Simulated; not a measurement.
# Cost against accuracy in the optics of SrH2O2 (model structure), part 2 of 2

Settings are changed, step by step, from a base run on SrH2O2 (model structure). The cell was made here by substitution or stacking, whether or not such a phase is known.

DFT, PBE, plane-wave PAW, default files, scalar-relativistic, independent-particle optical response without local fields.

So far. Step 6 (Uniaxial strain, x +6.0 %): The static polarisability goes from 0.650 to 0.643 Å, the least direct gap goes from 3.57 to 3.45 eV, the onset goes from 3.57 to 3.52 eV and the strongest peak goes from 7.98 to 7.51 eV, at 1.7 times the base run's time. Step 7 (Sum at the mesh points, 10×10×1): The static polarisability stays at 0.650 Å and the least direct gap stays at 3.57 eV, in 48 % of the base run's time.

### 8. Functional PBEsol

Against step 3, at the same geometry, the functional changes.

This step: DFT, PBEsol, plane-wave PAW, default files, scalar-relativistic, independent-particle optical response without local fields.

input.yaml

```yaml
crystal:
  lattice:
    - [4.1622521887, 0.0, 0.0]
    - [2.0811260943, 3.6046161323, 0.0]
    - [0.0, 0.0, 29.8376177666]
  atoms:
    - { symbol: Sr, position: [0.6666666667, 0.6666666667, 0.3409292554] }
    - { symbol: O, position: [0.0, 0.0, 0.3001909924] }
    - { symbol: O, position: [0.3333333333, 0.3333333333, 0.3637442862] }
    - { symbol: H, position: [0.0, 0.0, 0.267702543] }
    - { symbol: H, position: [0.3333333333, 0.3333333333, 0.3309246691] }
  periodic: [true, true, false]
kpoints:
  mp_grid: { grid: [7, 7, 1] }
scf:
  occupations: { method: fixed }
hamiltonian:
  xc: pbesol
  pseudopotentials: { kind: paw }
output:
  optics:
    e_range: [0, 10]
    de: 0.05
    sigma: 0.05
    nscf_kmesh: { grid: [12, 12, 1] }
    bands: { spectra_wanted_up_to: 10 }
```

Total energies of two functionals don't compare.

Run with:

```console
> dft run input.yaml --threads 4 --pin off --max-ram 8192MiB --backend cpu --events-out ev --progress --plain --runs-dir out
```

Numbers of over 12 decimals in the logs are rounded to 6 here.

The log of the run:

```text
[...]
Crystal: 5 atoms, lattice volume = 447.663 Å³
Basis set: ecut = 420 eV, 8637 PW (Γ)
Bands: 17, of which v1, the nominal top of the filled ones, is band 12 counted from 1 (11 counted from 0)
[...]
k-points: 8 of 49 (time reversal used)
[...]
SCF 1 converged in 11 iterations: F = -4648.572926 eV  dr2 = 4.39e-12
[...]
SCF converged after 11 iterations
Free energy (F): -4648.572926 eV
[...]
Fermi energy:    -5.419506 eV
[...]
(head of the table of spectra)
# eps_inf(xx yy zz) = 1.279403 1.279403 1.227844
# eps_inf_bands = all
# eps_inf_summed_bands(xx yy zz) = 1.239025 1.239025 1.181983
# eps_inf_completed(xx yy zz) = 1.279403 1.279403 1.227844
# k_sum = mesh_cells
# eps2_relative_error = 0.0007
# eps_inf_relative_error = 0.0073
# f_sum_n_eff(xx yy zz) = 10.877353 10.877353 11.600870 of n_electrons = 24.000000
# f_sum_n_eff_momentum_only(xx yy zz) = 12.373631 12.373631 13.084876
# n_bands = 43
# n_bands_set_by = photon_energy
# valid_up_to_ev = 12.885012
# evaluated_top_ev = 48.900000
# all_electron_strengths = true
# band_completion = completed
# lanczos_steps = 11
# wanted_up_to_ev = 10.000000
# change_inside_cells = 0.0009 (estimated)
```

Wall time 19 s (4 threads of Intel Xeon Platinum 8488C (Sapphire Rapids), shared host); peak memory 1.3 GiB.

This step gave:

```
static polarisability along x                         : 0.6634 Å
onset (0.5 % absorbance, or the direct gap if higher) : 3.616 eV
strongest absorbance peak                             : 7.876 eV
peak absorbance                                       : 5.913 %
least direct gap on the mesh                          : 3.616 eV
spectra valid up to                                   : 12.89 eV
program's estimate of the k-sum error in Im epsilon   : 0.07 %
electrons in the f-sum                                : 10.88
```

The absorbance of the free sheet has structure finer than the step of the table below, so its rows give means over 0.5 eV, whole bins alone (the curve runs from 0 to 10 eV). Peaks (eV: height): base run 6.90: 3.34, 7.35: 3.74, 8.00: 5.98, 8.35: 5.04, 9.20: 5.55; functional PBEsol 6.75: 3.50, 7.90: 5.87, 8.30: 5.01, 9.05: 5.56, 9.80: 4.17.

The runs together. Table of absorbance of the free sheet by photon energy; means over each step:

```tsv
photon energy (eV)	base run (%)	functional PBEsol (%)
3.0	0	0
3.5	0.423	0.329
4.0	0.940	1.01
4.5	0.701	0.759
5.0	0.872	0.873
5.5	0.899	1.01
6.0	1.01	1.10
6.5	1.57	1.69
7.0	2.84	2.94
7.5	3.64	3.90
8.0	5.14	5.16
8.5	3.90	4.10
9.0	4.47	4.62
9.5	4.04	4.07
```

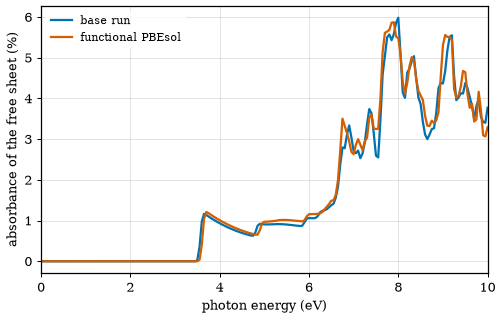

Absorbance of the free sheet, plotted against photon energy.

The static polarisability goes from 0.650 to 0.663 Å, the least direct gap goes from 3.57 to 3.62 eV, the onset goes from 3.57 to 3.62 eV and the strongest peak goes from 7.98 to 7.88 eV, at about the same cost.

### 9. Runs side by side

Missteps, static runs and runs along another axis are left out of this table.

Times are for 4 threads of Intel Xeon Platinum 8488C (Sapphire Rapids), shared host. The runs compared:

```tsv
no.	run	static polarisability along x (Å)	least direct gap on the mesh (eV)	time	memory (GiB)
1	spectrum	0.6505	3.569	19 s	1.2
2	functional LDA	0.6850	3.534	19 s	1.1
3	uniaxial strain, x +6.0 %	0.6428	3.452	32 s	1.4
4	sum at the mesh points, 10×10×1 (k not converged)	0.6502	3.569	9 s	0.76
5	functional PBEsol	0.6634	3.616	19 s	1.3
```

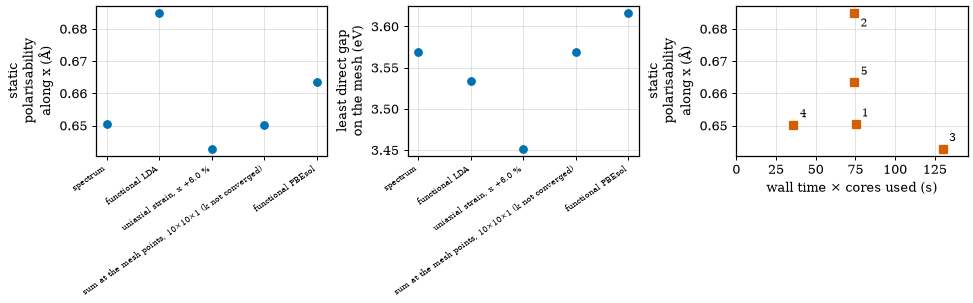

The series as plots; the last panel sets the first result against cost, with the runs numbered as in the table.

### 10. Outcome

```
static polarisability along x                         : 0.650 Å
onset (0.5 % absorbance, or the direct gap if higher) : 3.57 eV
strongest absorbance peak                             : 7.98 eV
peak absorbance                                       : 6.06 %
```

In words: The static polarisability, missteps apart, moves most in “functional LDA” (+5 %), “functional PBEsol” (+2 %) and “uniaxial strain, x +6.0 %” (-1 %). It changes by under 1 % in “sum at the mesh points, 10×10×1”. In the base run the highest peak of the absorbance is 6.1 % of normally incident light, at 7.98 eV (E ∥ x, up to 10 eV). Across the runs of step 9 the static polarisability along x runs from 0.643 Å (uniaxial strain, x +6.0 %) to 0.685 Å (functional LDA), while the wall time spans a factor of 3.6. Excitons and phonon-assisted transitions are missing, and so are local fields; PBE gaps are as a rule too small, which pulls the onset down and the polarisability up. In the base run ε includes the program's bounded estimate of what the bands above those summed add. In the base run the cell is 29.8 Å high, and the in-plane polarisability is (ε − 1) times that height over 4π; a run in another cell uses its own height.

[Logs are printed without paths, hosts, clocks, repeated set-up lines and the standing remarks that a program may print on its own settings, such as how far it seeks lower states.]

[Hosts, paths, dates, database ids (printed as entryN), source tags and the programs' standing remarks are cut or masked in the printed files.]
